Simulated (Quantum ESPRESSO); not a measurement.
Run report: SmClO, band-structure run (part 1 of 3)

The run: band-structure run of SmClO (P4/nmm, 6 atoms in the cell). Method and program: Kohn-Sham DFT of a periodic cell, PBEsol, SSSP 1.3 efficiency PBE, spin-polarised (Quantum ESPRESSO 7.5).

The structure derives from an entry of the Crystallography Open Database.

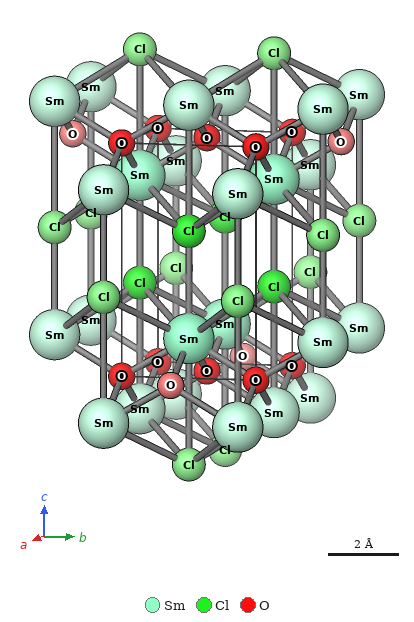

Figure 1. The structure (ball-and-stick view of the cell of the calculation, seen slightly off an axis; neighbours outside the cell are drawn fainter). An atom can appear more than once, as a periodic image.

Input
```
&CONTROL
  calculation = 'scf'
  prefix = 'pwscf'
  outdir = './tmp'
  pseudo_dir = './pseudo'
  tprnfor = .true.
  tstress = .true.
  disk_io = 'low'
/
&SYSTEM
  ibrav = 0
  celldm(1) = 8
  nat = 6
  ntyp = 3
  ecutwfc = 55
  ecutrho = 440
  nbnd = 42
  input_dft = 'pbesol'
  occupations = 'smearing'
  smearing = 'fd'
  degauss = 0.00367493
  nspin = 2
  starting_magnetization(1) = 0.3125
  starting_magnetization(2) = 0
  starting_magnetization(3) = 0
/
&ELECTRONS
  conv_thr = 1.2d-09
  electron_maxstep = 120
  mixing_beta = 0.3
/
ATOMIC_SPECIES
Sm   150.3600 Sm.paw.z_16.atompaw.wentzcovitch.v1.2.upf
Cl    35.4500 cl_pbe_v1.4.uspp.F.UPF
O     15.9990 O.pbe-n-kjpaw_psl.0.1.UPF
CELL_PARAMETERS alat
  0.9406111785325   0.0000000000000   0.0000000000000
  0.0000000000000   0.9406111785325   0.0000000000000
  0.0000000000000   0.0000000000000   1.5876061604512
ATOMIC_POSITIONS crystal
Sm     0.5000000000    0.0000000000    0.8300000000
Sm     0.0000000000    0.5000000000    0.1700000000
Cl     0.5000000000    0.0000000000    0.3700000000
Cl     0.0000000000    0.5000000000    0.6300000000
O      0.5000000000    0.5000000000    0.0000000000
O      0.0000000000    0.0000000000    0.0000000000
K_POINTS automatic
7 7 4 0 0 0
```

File bands.in
```
&CONTROL
  calculation = 'bands'
  prefix = 'pwscf'
  outdir = './tmp'
  pseudo_dir = './pseudo'
  disk_io = 'low'
  verbosity = 'high'
/
&SYSTEM
  ibrav = 0
  celldm(1) = 8
  nat = 6
  ntyp = 3
  ecutwfc = 55
  ecutrho = 440
  nbnd = 42
  input_dft = 'pbesol'
  occupations = 'smearing'
  smearing = 'fd'
  degauss = 0.00367493
  nspin = 2
  starting_magnetization(1) = 0.3125
  starting_magnetization(2) = 0
  starting_magnetization(3) = 0
/
&ELECTRONS
  conv_thr = 1d-08
  electron_maxstep = 120
  mixing_beta = 0.3
  diago_full_acc = .true.
  startingwfc = 'random'
/
ATOMIC_SPECIES
Sm   150.3600 Sm.paw.z_16.atompaw.wentzcovitch.v1.2.upf
Cl    35.4500 cl_pbe_v1.4.uspp.F.UPF
O     15.9990 O.pbe-n-kjpaw_psl.0.1.UPF
CELL_PARAMETERS alat
  0.9406111785325   0.0000000000000   0.0000000000000
  0.0000000000000   0.9406111785325   0.0000000000000
  0.0000000000000   0.0000000000000   1.5876061604512
ATOMIC_POSITIONS crystal
Sm     0.5000000000    0.0000000000    0.8300000000
Sm     0.0000000000    0.5000000000    0.1700000000
Cl     0.5000000000    0.0000000000    0.3700000000
Cl     0.0000000000    0.5000000000    0.6300000000
O      0.5000000000    0.5000000000    0.0000000000
O      0.0000000000    0.0000000000    0.0000000000
K_POINTS crystal
60
 0.0000000000  0.0000000000  0.0000000000 1
 0.0000000000  0.0833333333  0.0000000000 1
 0.0000000000  0.1666666667  0.0000000000 1
 0.0000000000  0.2500000000  0.0000000000 1
 0.0000000000  0.3333333333  0.0000000000 1
 0.0000000000  0.4166666667  0.0000000000 1
 0.0000000000  0.5000000000  0.0000000000 1
 0.0833333333  0.5000000000  0.0000000000 1
 0.1666666667  0.5000000000  0.0000000000 1
 0.2500000000  0.5000000000  0.0000000000 1
 0.3333333333  0.5000000000  0.0000000000 1
 0.4166666667  0.5000000000  0.0000000000 1
 0.5000000000  0.5000000000  0.0000000000 1
 0.4444444444  0.4444444444  0.0000000000 1
 0.3888888889  0.3888888889  0.0000000000 1
 0.3333333333  0.3333333333  0.0000000000 1
 0.2777777778  0.2777777778  0.0000000000 1
 0.2222222222  0.2222222222  0.0000000000 1
 0.1666666667  0.1666666667  0.0000000000 1
 0.1111111111  0.1111111111  0.0000000000 1
 0.0555555556  0.0555555556  0.0000000000 1
 0.0000000000  0.0000000000  0.0000000000 1
 0.0000000000  0.0000000000  0.1666666667 1
 0.0000000000  0.0000000000  0.3333333333 1
 0.0000000000  0.0000000000  0.5000000000 1
 0.0000000000  0.0714285714  0.5000000000 1
 0.0000000000  0.1428571429  0.5000000000 1
 0.0000000000  0.2142857143  0.5000000000 1
 0.0000000000  0.2857142857  0.5000000000 1
 0.0000000000  0.3571428571  0.5000000000 1
 0.0000000000  0.4285714286  0.5000000000 1
 0.0000000000  0.5000000000  0.5000000000 1
 0.0714285714  0.5000000000  0.5000000000 1
 0.1428571429  0.5000000000  0.5000000000 1
 0.2142857143  0.5000000000  0.5000000000 1
 0.2857142857  0.5000000000  0.5000000000 1
 0.3571428571  0.5000000000  0.5000000000 1
 0.4285714286  0.5000000000  0.5000000000 1
 0.5000000000  0.5000000000  0.5000000000 1
 0.4545454545  0.4545454545  0.5000000000 1
 0.4090909091  0.4090909091  0.5000000000 1
 0.3636363636  0.3636363636  0.5000000000 1
 0.3181818182  0.3181818182  0.5000000000 1
 0.2727272727  0.2727272727  0.5000000000 1
 0.2272727273  0.2272727273  0.5000000000 1
 0.1818181818  0.1818181818  0.5000000000 1
 0.1363636364  0.1363636364  0.5000000000 1
 0.0909090909  0.0909090909  0.5000000000 1
 0.0454545455  0.0454545455  0.5000000000 1
 0.0000000000  0.0000000000  0.5000000000 1
 0.0000000000  0.5000000000  0.0000000000 1
 0.0000000000  0.5000000000  0.1250000000 1
 0.0000000000  0.5000000000  0.2500000000 1
 0.0000000000  0.5000000000  0.3750000000 1
 0.0000000000  0.5000000000  0.5000000000 1
 0.5000000000  0.5000000000  0.0000000000 1
 0.5000000000  0.5000000000  0.1250000000 1
 0.5000000000  0.5000000000  0.2500000000 1
 0.5000000000  0.5000000000  0.3750000000 1
 0.5000000000  0.5000000000  0.5000000000 1
```

Run as:
```bash
OMP_NUM_THREADS=1 mpirun -n 2 pw.x -nk 2 -in pw.in > pw.out
OMP_NUM_THREADS=1 mpirun -n 2 pw.x -nk 2 -in bands.in > bands.out
```

The program's output
```
This program is part of the open-source Quantum ESPRESSO suite
     for quantum simulation of materials; please cite
         "P. Giannozzi et al., J. Phys.:Condens. Matter 21 395502 (2009);
         "P. Giannozzi et al., J. Phys.:Condens. Matter 29 465901 (2017);
         "P. Giannozzi et al., J. Chem. Phys. 152 154105 (2020);
          URL
     in publications or presentations arising from this work. More details at

     file Sm.paw.z_16.atompaw.wentzcovitch.v1.2.upf: wavefunction(s)  6S 0P 5D 0D 4F 0F renormalized
     file O.pbe-n-kjpaw_psl.0.1.UPF: wavefunction(s)  2P renormalized

     IMPORTANT: XC functional enforced from input :
     Exchange-correlation= PBESOL
                           (   1   4  10   8   0   0   0)
     Any further DFT definition will be discarded
     Please, verify this is what you really want

     Message from routine setup:
     using ibrav=0 with symmetry is DISCOURAGED, use correct ibrav instead

     K-points division:     npool     =       2
     Subspace diagonalization in iterative solution of the eigenvalue problem:
     a serial algorithm will be used

     G-vector sticks info
     --------------------
     sticks:   dense  smooth     PW     G-vecs:    dense   smooth      PW
     Sum        1993     989    293               112133    39599    6197

     Using Slab Decomposition

     bravais-lattice index     =            0
     lattice parameter (alat)  =       8.0000  a.u.
     unit-cell volume          =     719.1724 (a.u.)^3
     number of atoms/cell      =            6
     number of atomic types    =            3
     number of electrons       =        58.00
     number of Kohn-Sham states=           42
     kinetic-energy cutoff     =      55.0000  Ry
     charge density cutoff     =     440.0000  Ry
     scf convergence threshold =      1.2E-09
     mixing beta               =       0.3000
     number of iterations used =            8  plain     mixing
     Exchange-correlation= PBESOL
                           (   1   4  10   8   0   0   0)

     celldm(1)=   8.000000  celldm(2)=   0.000000  celldm(3)=   0.000000
     celldm(4)=   0.000000  celldm(5)=   0.000000  celldm(6)=   0.000000

     crystal axes: (cart. coord. in units of alat)
               a(1) = (   0.940611   0.000000   0.000000 )
               a(2) = (   0.000000   0.940611   0.000000 )
               a(3) = (   0.000000   0.000000   1.587606 )

     reciprocal axes: (cart. coord. in units 2 pi/alat)
               b(1) = (  1.063139  0.000000  0.000000 )
               b(2) = (  0.000000  1.063139  0.000000 )
               b(3) = (  0.000000  0.000000  0.629879 )

     PseudoPot. # 1 for Sm read from file:
     Sm.paw.z_16.atompaw.wentzcovitch.v1.2.upf
     Pseudo is Projector augmented-wave + core cor, Zval = 16.0
     Generated using ATOMPAW code
     Shape of augmentation charge: BESSEL
     Using radial grid of 1107 points,  8 beta functions with:
                l(1) =   0
                l(2) =   0
                l(3) =   1
                l(4) =   1
                l(5) =   2
                l(6) =   2
                l(7) =   3
                l(8) =   3
     Q(r) pseudized with 0 coefficients

     PseudoPot. # 2 for Cl read from file:
     cl_pbe_v1.4.uspp.F.UPF
     Pseudo is Ultrasoft + core correction, Zval =  7.0
     Generated by new atomic code, or converted to UPF format
     Using radial grid of  909 points,  6 beta functions with:
                l(1) =   0
                l(2) =   0
                l(3) =   1
                l(4) =   1
                l(5) =   2
                l(6) =   2
     Q(r) pseudized with  8 coefficients,  rinner =    1.300   1.300   1.300
                                                       1.300   1.300

     PseudoPot. # 3 for O  read from file:
     O.pbe-n-kjpaw_psl.0.1.UPF
     Pseudo is Projector augmented-wave + core cor, Zval =  6.0
     Generated using "atomic" code by A. Dal Corso  v.5.0.99 svn rev. 10869
     Shape of augmentation charge: BESSEL
     Using radial grid of 1095 points,  4 beta functions with:
                l(1) =   0
                l(2) =   0
                l(3) =   1
                l(4) =   1
     Q(r) pseudized with 0 coefficients

     atomic species   valence    mass     pseudopotential
     Sm               16.00   150.36000     Sm( 1.00)
     Cl                7.00    35.45000     Cl( 1.00)
     O                 6.00    15.99900     O ( 1.00)

     Starting magnetic structure
     atomic species   magnetization
     Sm              0.312
     Cl              0.000
     O               0.000

     16 Sym. Ops., with inversion, found ( 8 have fractional translation)

   Cartesian axes

     site n.     atom                  positions (alat units)
         1        Sm     tau(   1) = (   0.4703056   0.0000000   1.3177131  )
         2        Sm     tau(   2) = (   0.0000000   0.4703056   0.2698930  )
         3        Cl     tau(   3) = (   0.4703056   0.0000000   0.5874143  )
         4        Cl     tau(   4) = (   0.0000000   0.4703056   1.0001919  )
         5        O      tau(   5) = (   0.4703056   0.4703056   0.0000000  )
         6        O      tau(   6) = (   0.0000000   0.0000000   0.0000000  )

     number of k points=    30  Fermi-Dirac smearing, width (Ry)=  0.0037
                       cart. coord. in units 2pi/alat
        k(    1) = (   0.0000000   0.0000000   0.0000000), wk =   0.0051020
        k(    2) = (   0.0000000   0.0000000   0.1574698), wk =   0.0102041
        k(    3) = (   0.0000000   0.0000000  -0.3149396), wk =   0.0051020
        k(    4) = (   0.0000000   0.1518769   0.0000000), wk =   0.0204082
        k(    5) = (   0.0000000   0.1518769   0.1574698), wk =   0.0408163
        k(    6) = (   0.0000000   0.1518769  -0.3149396), wk =   0.0204082
        k(    7) = (   0.0000000   0.3037539   0.0000000), wk =   0.0204082
        k(    8) = (   0.0000000   0.3037539   0.1574698), wk =   0.0408163
        k(    9) = (   0.0000000   0.3037539  -0.3149396), wk =   0.0204082
        k(   10) = (   0.0000000   0.4556308   0.0000000), wk =   0.0204082
        k(   11) = (   0.0000000   0.4556308   0.1574698), wk =   0.0408163
        k(   12) = (   0.0000000   0.4556308  -0.3149396), wk =   0.0204082
        k(   13) = (   0.1518769   0.1518769   0.0000000), wk =   0.0204082
        k(   14) = (   0.1518769   0.1518769   0.1574698), wk =   0.0408163
        k(   15) = (   0.1518769   0.1518769  -0.3149396), wk =   0.0204082
        k(   16) = (   0.1518769   0.3037539   0.0000000), wk =   0.0408163
        k(   17) = (   0.1518769   0.3037539   0.1574698), wk =   0.0816327
        k(   18) = (   0.1518769   0.3037539  -0.3149396), wk =   0.0408163
        k(   19) = (   0.1518769   0.4556308   0.0000000), wk =   0.0408163
        k(   20) = (   0.1518769   0.4556308   0.1574698), wk =   0.0816327
        k(   21) = (   0.1518769   0.4556308  -0.3149396), wk =   0.0408163
        k(   22) = (   0.3037539   0.3037539   0.0000000), wk =   0.0204082
        k(   23) = (   0.3037539   0.3037539   0.1574698), wk =   0.0408163
        k(   24) = (   0.3037539   0.3037539  -0.3149396), wk =   0.0204082
        k(   25) = (   0.3037539   0.4556308   0.0000000), wk =   0.0408163
        k(   26) = (   0.3037539   0.4556308   0.1574698), wk =   0.0816327
        k(   27) = (   0.3037539   0.4556308  -0.3149396), wk =   0.0408163
        k(   28) = (   0.4556308   0.4556308   0.0000000), wk =   0.0204082
        k(   29) = (   0.4556308   0.4556308   0.1574698), wk =   0.0408163
        k(   30) = (   0.4556308   0.4556308  -0.3149396), wk =   0.0204082

     Dense  grid:   112133 G-vectors     FFT dimensions: (  54,  54,  90)

     Smooth grid:    39599 G-vectors     FFT dimensions: (  36,  36,  60)

     Generating pointlists ...
     new r_m :   0.2237 (alat units)  1.7894 (a.u.) for type    1
     new r_m :   0.3012 (alat units)  2.4100 (a.u.) for type    2
     new r_m :   0.2237 (alat units)  1.7894 (a.u.) for type    3

     Initial potential from superposition of free atoms

     starting charge      57.9888, renormalised to      58.0000

     negative rho (up, down):  1.467E-02 1.506E-02
     Starting wfcs are   80 randomized atomic wfcs
     Checking if some PAW data can be deallocated...

     Self-consistent Calculation

     iteration #  1     ecut=    55.00 Ry     beta= 0.30
     Davidson diagonalization with overlap
     ethr =  1.00E-02,  avg # of iterations =  2.0

     negative rho (up, down):  1.472E-02 1.515E-02

     total energy              =   -1343.19193295 Ry
     estimated scf accuracy    <       1.64013668 Ry

     total magnetization       =    10.00 Bohr mag/cell
     absolute magnetization    =    10.85 Bohr mag/cell

     iteration #  2     ecut=    55.00 Ry     beta= 0.30
     Davidson diagonalization with overlap
     ethr =  2.83E-03,  avg # of iterations =  2.0

     negative rho (up, down):  1.481E-02 1.521E-02

     total energy              =   -1343.53380606 Ry
     estimated scf accuracy    <       0.42886219 Ry

     total magnetization       =    10.00 Bohr mag/cell
     absolute magnetization    =    11.45 Bohr mag/cell

     iteration #  3     ecut=    55.00 Ry     beta= 0.30
     Davidson diagonalization with overlap
     ethr =  7.39E-04,  avg # of iterations =  1.9

     negative rho (up, down):  1.488E-02 1.524E-02

     total energy              =   -1343.63356958 Ry
     estimated scf accuracy    <       0.14061625 Ry

     total magnetization       =    10.00 Bohr mag/cell
     absolute magnetization    =    10.71 Bohr mag/cell

     iteration #  4     ecut=    55.00 Ry     beta= 0.30
     Davidson diagonalization with overlap
     ethr =  2.42E-04,  avg # of iterations =  2.3

     negative rho (up, down):  1.488E-02 1.516E-02

     total energy              =   -1343.68863529 Ry
     estimated scf accuracy    <       0.06124865 Ry

     total magnetization       =    10.00 Bohr mag/cell
     absolute magnetization    =    11.06 Bohr mag/cell

     iteration #  5     ecut=    55.00 Ry     beta= 0.30
     Davidson diagonalization with overlap
     ethr =  1.06E-04,  avg # of iterations =  2.4

     negative rho (up, down):  1.482E-02 1.506E-02

     total energy              =   -1343.69250080 Ry
     estimated scf accuracy    <       0.00851564 Ry

     total magnetization       =    10.00 Bohr mag/cell
     absolute magnetization    =    11.05 Bohr mag/cell

     iteration #  6     ecut=    55.00 Ry     beta= 0.30
     Davidson diagonalization with overlap
     c_bands:  1 eigenvalues not converged
     ethr =  1.47E-05,  avg # of iterations = 10.7

     negative rho (up, down):  1.479E-02 1.501E-02

     total energy              =   -1343.69448299 Ry
     estimated scf accuracy    <       0.00117801 Ry

     total magnetization       =    10.00 Bohr mag/cell
     absolute magnetization    =    10.88 Bohr mag/cell

     iteration #  7     ecut=    55.00 Ry     beta= 0.30
     Davidson diagonalization with overlap
     c_bands:  1 eigenvalues not converged
     ethr =  2.03E-06,  avg # of iterations =  7.8

     negative rho (up, down):  1.476E-02 1.493E-02

     total energy              =   -1343.69485960 Ry
     estimated scf accuracy    <       0.00034353 Ry

     total magnetization       =    10.00 Bohr mag/cell
     absolute magnetization    =    10.88 Bohr mag/cell

     iteration #  8     ecut=    55.00 Ry     beta= 0.30
     Davidson diagonalization with overlap
     ethr =  5.92E-07,  avg # of iterations =  2.7

     negative rho (up, down):  1.477E-02 1.493E-02

     total energy              =   -1343.69512559 Ry
     estimated scf accuracy    <       0.00009096 Ry

     total magnetization       =    10.00 Bohr mag/cell
     absolute magnetization    =    10.89 Bohr mag/cell

     iteration #  9     ecut=    55.00 Ry     beta= 0.30
     Davidson diagonalization with overlap
     ethr =  1.57E-07,  avg # of iterations =  2.5

     negative rho (up, down):  1.479E-02 1.492E-02

     total energy              =   -1343.69528738 Ry
     estimated scf accuracy    <       0.00016201 Ry

     total magnetization       =    10.00 Bohr mag/cell
     absolute magnetization    =    10.85 Bohr mag/cell

     iteration # 10     ecut=    55.00 Ry     beta= 0.30
     Davidson diagonalization with overlap
     ethr =  1.57E-07,  avg # of iterations =  1.8

     negative rho (up, down):  1.479E-02 1.491E-02

     total energy              =   -1343.69538096 Ry
     estimated scf accuracy    <       0.00005946 Ry

     total magnetization       =    10.00 Bohr mag/cell
     absolute magnetization    =    10.84 Bohr mag/cell

     iteration # 11     ecut=    55.00 Ry     beta= 0.30
     Davidson diagonalization with overlap
     ethr =  1.03E-07,  avg # of iterations =  2.0

     negative rho (up, down):  1.479E-02 1.491E-02

     total energy              =   -1343.69540912 Ry
     estimated scf accuracy    <       0.00001361 Ry

     total magnetization       =    10.00 Bohr mag/cell
     absolute magnetization    =    10.84 Bohr mag/cell
```

Cost: the PBEsol band structure behind this (6 atoms in its input) took 18 min on 2 MPI ranks of Arm Neoverse V1. The host was shared with other jobs, which can slow a run.
